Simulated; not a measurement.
# CaF₂: Seebeck coefficient, conductivity and power factor with electrons

Fluorite (CaF₂), cubic, space group Fm3̄m (No. 225), with a = 5.462 Å, at 300 K. Bands from Quantum ESPRESSO (PBEsol, 16 × 16 × 16 k-points) were interpolated to a fine mesh. The Boltzmann equation is solved for rigid bands with a constant relaxation time τ.

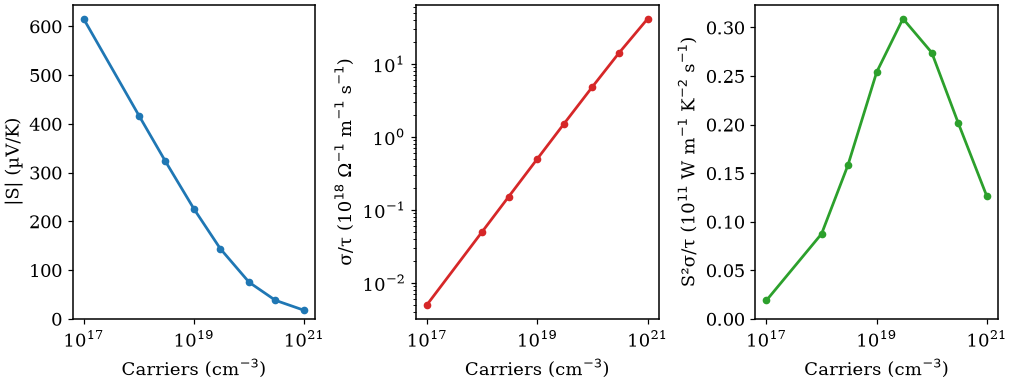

More electrons conduct better but lower |S|; S²σ weighs the two. Of the dopings shown, 3 × 10¹⁹ cm⁻³ gives the largest S²σ/τ, 3.09 × 10¹⁰ W m⁻¹ K⁻² s⁻¹, with |S| = 144 µV/K. To turn this into a power factor one needs τ, which these bands don't give: with τ = 10 fs it would be 3.1 µW cm⁻¹ K⁻². A crystal with so wide a gap can hardly be doped like this; the curves show what its bands alone would give.

Values given without a source come from calculations.

Measured cost of this study's runs, whether or not they are used above (Quantum ESPRESSO's pw.x, PBEsol, CaF2, 3 atoms, cutoff 84 Ry), all on 8 MPI ranks of Intel Xeon 6975P-C (Granite Rapids), shared host:

| run | k-mesh | dense mesh | wall time |
| --- | --- | --- | --- |
| SCF | 8×8×8 | – | 4 s |
| states at fixed density | 16×16×16 | 16×16×16 | 8.8 s |
| bands at fixed density | – | – | 9.4 s |

Each time is that of one step. Some steps read the files of earlier runs, which need not all be listed here.

[This study's Quantum ESPRESSO runs used version 7.5.]
